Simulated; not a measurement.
# Band structure of MgO₂

MgO₂ in the trigonal space group R3̄m; a = 3.168 Å and c = 10.372 Å. The plot shows bands calculated with the PBEsol functional (a plane-wave cutoff of 1143 eV and 12 × 12 × 12 k-points). Dots are the computed points. Zero is the top of the valence band.

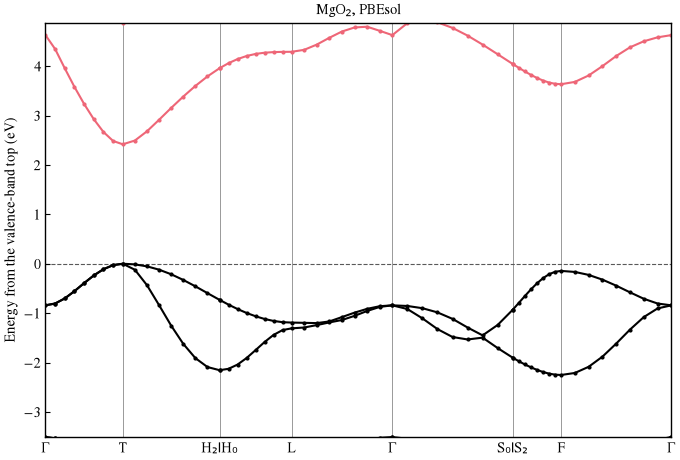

Both band edges lie at T on this path. The smallest gap on the path, 2.42 eV, is a vertical one to within 0.01 eV. The top valence bands (2 of them) reach down to −2.3 eV. PBEsol as a rule gives too small a gap, so the measured one is probably larger. The structure is taken as given: this run doesn't tell whether it is the form that the compound takes at room conditions.

Measured cost of the runs behind these results (PBEsol, MgO2, 3 atoms, k-mesh 12×12×12, cutoff 1142.9 eV), all on 2 threads of Arm Neoverse V1, shared host:

| run | dense mesh | wall time |
| --- | --- | --- |
| SCF | – | 11 s |
| SCF, dense-mesh levels and bands, from a saved state | 15×15×15 | 22 s |
